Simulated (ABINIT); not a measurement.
```
Co Si
1.0
     5.35600    0.00000    0.00000
     0.00000    5.35600    0.00000
     0.00000    0.00000    5.35600
Co Si
4 8
Direct
  0.00000 0.00000 0.00000
  0.50000 0.50000 0.00000
  0.50000 0.00000 0.50000
  0.00000 0.50000 0.50000
  0.75000 0.25000 0.25000
  0.25000 0.75000 0.25000
  0.25000 0.25000 0.75000
  0.75000 0.75000 0.75000
  0.25000 0.25000 0.25000
  0.75000 0.75000 0.25000
  0.75000 0.25000 0.75000
  0.25000 0.75000 0.75000
```

Space group Fm-3m; spin-polarised.

Method: ABINIT 10.8.3, Kohn-Sham DFT of a periodic cell, PBE, JTH PAW PBE v2.0.

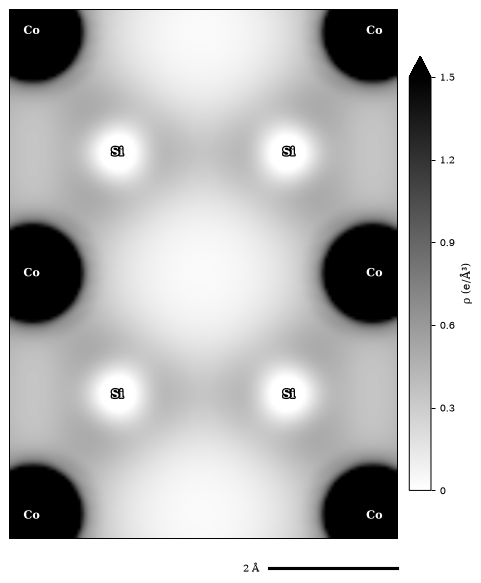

CoSi₂. Valence electron density on the (011) plane of the conventional cell.

**What do the fields say about this system?**

- The section cuts through Co and Si sites.
- Co–Si (2.32 Å): the density is about 0.49 e/Å³ at the midpoint.
- Between the atoms the lowest density in this plane is 0.03 e/Å³.

The PBE single point behind this (3 atoms in its input) took 65 s on one thread of Arm Neoverse V2. Command: `abinit run.abi > log 2>&1`. The host was shared with other jobs.
